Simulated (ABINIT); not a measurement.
## Cu$_{3}$Pd: positron calculation (part 1 of 2)

- system: Cu$_{3}$Pd (Pm-3m, 4 atoms in the cell)
- method: Kohn-Sham DFT of a periodic cell, PBEsol, JTH PAW PBE v2.0, no spin polarisation (ABINIT 10.8.3)

The structure derives from an entry of the Crystallography Open Database.

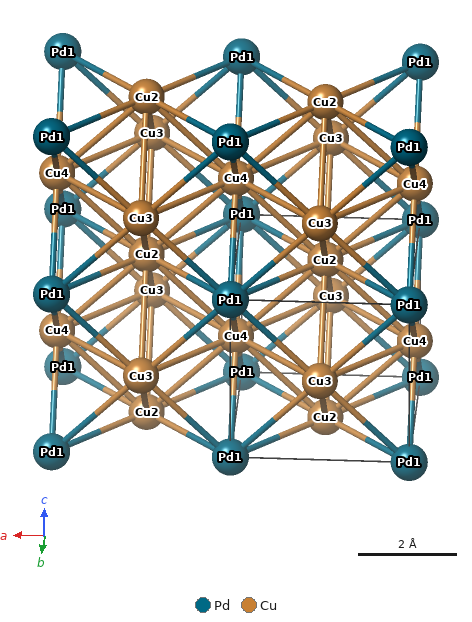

**Figure 1.** The structure as given in the input (ball-and-stick view of the cell of the calculation, repeated 2 × 1 × 2, seen at an oblique angle; atoms are numbered from 1 in the order of the input). An atom can appear more than once, as a periodic image. Near neighbours in the periodic cell (some may lie outside the picture): Pd has 12 Cu at 2.61 Å; Cu has 8 Cu at 2.61 Å and 4 Pd at 2.61 Å.

The input
```
# Datasets
ndtset 2

# Pseudopotentials
pp_dirpath "./"
pseudos "Pd.GGA_PBE-JTH.xml, Cu.GGA_PBE-JTH.xml"

# Structure
acell 3*1.0
rprim
     6.9730893999     0.0000000000     0.0000000000
     0.0000000000     6.9730893999     0.0000000000
     0.0000000000     0.0000000000     6.9730893999
ntypat 2
znucl 46 29
natom 4
typat 1 2 2 2
xred
            0.0            0.0            0.0
            1/2            1/2            0.0
            1/2            0.0            1/2
            0.0            1/2            1/2

# Plane-wave basis
ecut 22.0
pawecutdg 44.0

# Exchange and correlation
ixc -116133

# SCF cycle
nstep 80

# Output
iomode 3
prteig 0
prtebands 0
prtwf 0

# Dataset 1: electrons
kptopt1 1
ngkpt1 5 5 5
nshiftk1 1
shiftk1 0.0 0.0 0.0
nband1 45
occopt1 6
tsmear1 0.00499791
tolvrs1 1.0e-10
prtden1 1

# Dataset 2: positron in the electrons' density
positron2 1
ixcpositron2 31
getden2 1
kptopt2 0
nkpt2 1
kpt2 0.0 0.0 0.0
nband2 1
occopt2 2
occ2 1.0
posocc2 1.0
toldfe2 1.0e-7
nline2 10
nnsclo2 2
optforces2 0
optstress2 0
prtden2 0
```

Machine: 1 thread of Arm Neoverse V1, 112 GiB of memory available, shared host.

Command:
```bash
abinit run.abi > log 2>&1
```

What the program printed
```
.Version 10.8.3 of ABINIT
 DATASET    1 : space group Pm -3 m (#221); Bravais cP (primitive cubic)
================================================================================
 Values of the parameters that define the memory need for DATASET  1.
     intxc =       0    ionmov =       0      iscf =      17    lmnmax =      18
     lnmax =       6     mgfft =      30  mpssoang =       3    mqgrid =    3001
     natom =       4  nloc_mem =       2    nspden =       1   nspinor =       1
    nsppol =       1      nsym =      48    n1xccc =       1    ntypat =       2
    occopt =       6   xclevel =       2
       mpw =        1690          nfft =       27000          nkpt =          10
 PAW method is used; the additional fine FFT grid is defined by:
   mgfftf=        45    nfftf =     91125
================================================================================
================================================================================

 DATASET    2 : space group Pm -3 m (#221); Bravais cP (primitive cubic)
================================================================================
 Values of the parameters that define the memory need for DATASET  2.
     intxc =       0    ionmov =       0      iscf =      17    lmnmax =      18
     lnmax =       6     mgfft =      30  mpssoang =       3    mqgrid =    3001
     natom =       4  nloc_mem =       2    nspden =       1   nspinor =       1
    nsppol =       1      nsym =      48    n1xccc =       1    ntypat =       2
    occopt =       2   xclevel =       2
       mpw =         872          nfft =       27000          nkpt =           1
 PAW method is used; the additional fine FFT grid is defined by:
   mgfftf=        45    nfftf =     91125
================================================================================
================================================================================

--------------------------------------------------------------------------------
------------- Echo of variables that govern the present computation ------------
--------------------------------------------------------------------------------
 -outvars: echo values of preprocessed input variables --------
            acell      1.0000000000E+00  1.0000000000E+00  1.0000000000E+00 Bohr
              amu      1.06420000E+02  6.35460000E+01
             ecut      2.20000000E+01 Hartree
           getden1          0
           getden2          1
              ixc     -116133
      ixcpositron1          1
      ixcpositron2         31
           jdtset        1    2
           kptopt1          1
           kptopt2          0
         kptrlatt        5    0    0      0    5    0      0    0    5
          kptrlen1     3.48654470E+01
          kptrlen2     3.00000000E+01
            natom           4
            nband1         45
            nband2          1
           ndtset           2
            ngfft          30      30      30
          ngfftdg          45      45      45
             nkpt1         10
             nkpt2          1
            nline1          4
            nline2         10
           nnsclo1          0
           nnsclo2          2
            nstep          80
             nsym          48
           ntypat           2
           occopt1          6
           occopt2          2
        optforces1          2
        optforces2          0
        optstress1          1
        optstress2          0
        pawecutdg      4.40000000E+01 Hartree
         positron1          0
         positron2          1
           prtden1          1
           prtden2          0
        prtebands           0
           prteig           0
            prtwf           0
            rprim      6.9730893999E+00  0.0000000000E+00  0.0000000000E+00
                       0.0000000000E+00  6.9730893999E+00  0.0000000000E+00
                       0.0000000000E+00  0.0000000000E+00  6.9730893999E+00
           shiftk1     0.00000000E+00  0.00000000E+00  0.00000000E+00
           shiftk2     5.00000000E-01  5.00000000E-01  5.00000000E-01
          spgroup         221
           toldfe1     0.00000000E+00 Hartree
           toldfe2     1.00000000E-07 Hartree
           tolvrs1     1.00000000E-10
           tolvrs2     0.00000000E+00
           tsmear1     4.99791000E-03 Hartree
           tsmear2     1.00000000E-02 Hartree
            typat      1  2  2  2
           useylm           1
           xangst      0.0000000000E+00  0.0000000000E+00  0.0000000000E+00
                       1.8449999988E+00  1.8449999988E+00  0.0000000000E+00
                       1.8449999988E+00  0.0000000000E+00  1.8449999988E+00
                       0.0000000000E+00  1.8449999988E+00  1.8449999988E+00
            xcart      0.0000000000E+00  0.0000000000E+00  0.0000000000E+00
                       3.4865446999E+00  3.4865446999E+00  0.0000000000E+00
                       3.4865446999E+00  0.0000000000E+00  3.4865446999E+00
                       0.0000000000E+00  3.4865446999E+00  3.4865446999E+00
             xred      0.0000000000E+00  0.0000000000E+00  0.0000000000E+00
                       5.0000000000E-01  5.0000000000E-01  0.0000000000E+00
                       5.0000000000E-01  0.0000000000E+00  5.0000000000E-01
                       0.0000000000E+00  5.0000000000E-01  5.0000000000E-01
            znucl       46.00000   29.00000

================================================================================

 chkinp: Checking input parameters for consistency, jdtset=   1.

 chkinp: Checking input parameters for consistency, jdtset=   2.

================================================================================
== DATASET  1 ==================================================================

--- !DatasetInfo
iteration_state: {dtset: 1, }
dimensions: {natom: 4, nkpt: 10, mband: 45, nsppol: 1, nspinor: 1, nspden: 1, mpw: 1690, }
cutoff_energies: {ecut:  22.0, pawecutdg:  44.0, }
electrons: {nelect:   7.50000000E+01, charge:   0.00000000E+00, occopt:   6.00000000E+00, tsmear:   4.99791000E-03, }
meta: {optdriver: 0, ionmov: 0, optcell: 0, iscf: 17, paral_kgb: 0, }
...

 Real(R)+Recip(G) space primitive vectors, cartesian coordinates (Bohr,Bohr^-1):
 R(1)=  6.9730894  0.0000000  0.0000000  G(1)=  0.1434085  0.0000000  0.0000000
 R(2)=  0.0000000  6.9730894  0.0000000  G(2)=  0.0000000  0.1434085  0.0000000
 R(3)=  0.0000000  0.0000000  6.9730894  G(3)=  0.0000000  0.0000000  0.1434085
 Unit cell volume ucvol=  3.3905933E+02 bohr^3
 Angles (23,13,12)=  9.00000000E+01  9.00000000E+01  9.00000000E+01 degrees

 Coarse grid specifications (used for wave-functions):

 getcut: wavevector=  0.0000  0.0000  0.0000  ngfft=  30  30  30
         ecut(hartree)=     22.000   => boxcut(ratio)=   2.03760

 Fine grid specifications (used for densities):

 getcut: wavevector=  0.0000  0.0000  0.0000  ngfft=  45  45  45
         ecut(hartree)=     44.000   => boxcut(ratio)=   2.11318

--- Pseudopotential description ------------------------------------------------
- pspini: atom type   1  psp file is ./Pd.GGA_PBE-JTH.xml
 Pseudopotential format is: paw10
 basis_size (lnmax)=  6 (lmn_size= 18), orbitals=   0   0   1   1   2   2
 Spheres core radius: rc_sph= 2.51164926
 Shapefunction is SIN type: shapef(r)=[sin(pi*r/rshp)/(pi*r/rshp)]**2
 Radius for shape functions =  2.51164926
 Compensation charge density is not taken into account in XC energy/potential

- pspini: atom type   2  psp file is ./Cu.GGA_PBE-JTH.xml
 Pseudopotential format is: paw10
 basis_size (lnmax)=  6 (lmn_size= 18), orbitals=   0   0   1   1   2   2
 Spheres core radius: rc_sph= 2.00090475
 Shapefunction is SIN type: shapef(r)=[sin(pi*r/rshp)/(pi*r/rshp)]**2
 Radius for shape functions =  1.80603571
 Compensation charge density is not taken into account in XC energy/potential

   1.17878244E+04                                ecore*ucvol(ha*bohr**3)
--------------------------------------------------------------------------------

================================================================================

--- !BeginCycle
iteration_state: {dtset: 1, }
solver: {iscf: 17, nstep: 80, nline: 4, wfoptalg: 10, }
tolerances: {tolvrs: 1.00E-10, }
...

     iter   Etot(hartree)      deltaE(h)  residm     nres2
 ETOT  1  -699.79998829449    -6.998E+02 5.774E+01 1.652E+02
 ETOT  2  -725.22239496581    -2.542E+01 2.441E-01 1.031E+03
 ETOT  3  -722.92735273869     2.295E+00 2.431E-01 1.529E+02
 ETOT  4  -722.53451599851     3.928E-01 6.735E-02 7.150E+01
 ETOT  5  -722.35304507796     1.815E-01 1.364E-01 5.430E+00
 ETOT  6  -722.37455332757    -2.151E-02 2.186E-02 2.570E+00
 ETOT  7  -722.37829227671    -3.739E-03 1.289E-02 2.732E+00
 ETOT  8  -722.37871661162    -4.243E-04 2.998E-03 2.663E+00
 ETOT  9  -722.37487555910     3.841E-03 1.760E-03 5.078E+00
 ETOT 10  -722.38551884938    -1.064E-02 2.495E-03 1.776E+01
 ETOT 11  -722.36127620835     2.424E-02 8.959E-03 1.005E-01
 ETOT 12  -722.36425680950    -2.981E-03 5.759E-04 4.194E-01
 ETOT 13  -722.36441065542    -1.538E-04 8.731E-04 2.676E-01
 ETOT 14  -722.36407661727     3.340E-04 5.875E-04 2.924E-02
 ETOT 15  -722.36406596320     1.065E-05 5.706E-04 1.976E-04
 ETOT 16  -722.36408280105    -1.684E-05 5.235E-04 1.342E-04
 ETOT 17  -722.36408443181    -1.631E-06 3.278E-04 2.831E-05
 ETOT 18  -722.36408448385    -5.204E-08 2.315E-04 4.512E-06
 ETOT 19  -722.36408452777    -4.392E-08 1.806E-04 1.357E-05
 ETOT 20  -722.36408451293     1.484E-08 1.216E-04 5.227E-06
 ETOT 21  -722.36408451228     6.506E-10 9.248E-05 2.486E-06
 ETOT 22  -722.36408450653     5.756E-09 6.144E-05 7.511E-08
 ETOT 23  -722.36408450751    -9.788E-10 4.707E-05 1.679E-07
 ETOT 24  -722.36408450739     1.137E-10 3.129E-05 2.850E-08
 ETOT 25  -722.36408450743    -3.740E-11 2.628E-05 4.699E-08
 ETOT 26  -722.36408450735     7.719E-11 1.548E-05 9.092E-09
 ETOT 27  -722.36408450735     6.366E-12 2.403E-05 1.253E-09
 ETOT 28  -722.36408450735    -3.524E-12 9.484E-06 1.358E-10
 ETOT 29  -722.36408450735     5.116E-12 2.193E-05 3.914E-13

 At SCF step   29       nres2   =  3.91E-13 < tolvrs=  1.00E-10 =>converged.

 Cartesian components of stress tensor (hartree/bohr^3)
  sigma(1 1)=  1.95966592E-04  sigma(3 2)=  0.00000000E+00
  sigma(2 2)=  1.95966592E-04  sigma(3 1)=  0.00000000E+00
  sigma(3 3)=  1.95966592E-04  sigma(2 1)=  0.00000000E+00

--- !ResultsGS
iteration_state: {dtset: 1, }
comment   : Summary of ground state results
lattice_vectors:
- [  6.9730894,   0.0000000,   0.0000000, ]
- [  0.0000000,   6.9730894,   0.0000000, ]
- [  0.0000000,   0.0000000,   6.9730894, ]
lattice_lengths: [   6.97309,    6.97309,    6.97309, ]
lattice_angles: [ 90.000,  90.000,  90.000, ] # degrees, (23, 13, 12)
lattice_volume:   3.3905933E+02
convergence: {deltae:  5.116E-12, res2:  3.914E-13, residm:  2.193E-05, diffor: null, }
etotal    :  -7.22364085E+02
entropy   :   0.00000000E+00
fermie    :   3.05925410E-01
cartesian_stress_tensor: # hartree/bohr^3
- [  1.95966592E-04,   0.00000000E+00,   0.00000000E+00, ]
- [  0.00000000E+00,   1.95966592E-04,   0.00000000E+00, ]
- [  0.00000000E+00,   0.00000000E+00,   1.95966592E-04, ]
pressure_GPa:  -5.7655E+00
xred      :
- [  0.0000E+00,   0.0000E+00,   0.0000E+00, Pd]
- [  5.0000E-01,   5.0000E-01,   0.0000E+00, Cu]
- [  5.0000E-01,   0.0000E+00,   5.0000E-01, Cu]
- [  0.0000E+00,   5.0000E-01,   5.0000E-01, Cu]
cartesian_forces: # hartree/bohr
- [ -0.00000000E+00,  -0.00000000E+00,  -0.00000000E+00, ]
- [ -0.00000000E+00,  -0.00000000E+00,  -0.00000000E+00, ]
- [ -0.00000000E+00,  -0.00000000E+00,  -0.00000000E+00, ]
- [ -0.00000000E+00,  -0.00000000E+00,  -0.00000000E+00, ]
force_length_stats: {min:   0.00000000E+00, max:   0.00000000E+00, mean:   0.00000000E+00, }
...

 Integrated electronic density in atomic spheres:
 ------------------------------------------------
 Atom  Sphere_radius  Integrated_density
    1        2.51165         17.02883724
    2        2.00090         17.36217193
    3        2.00090         17.36217193
    4        2.00090         17.36217193

================================================================================

 ----iterations are completed or convergence reached----
```
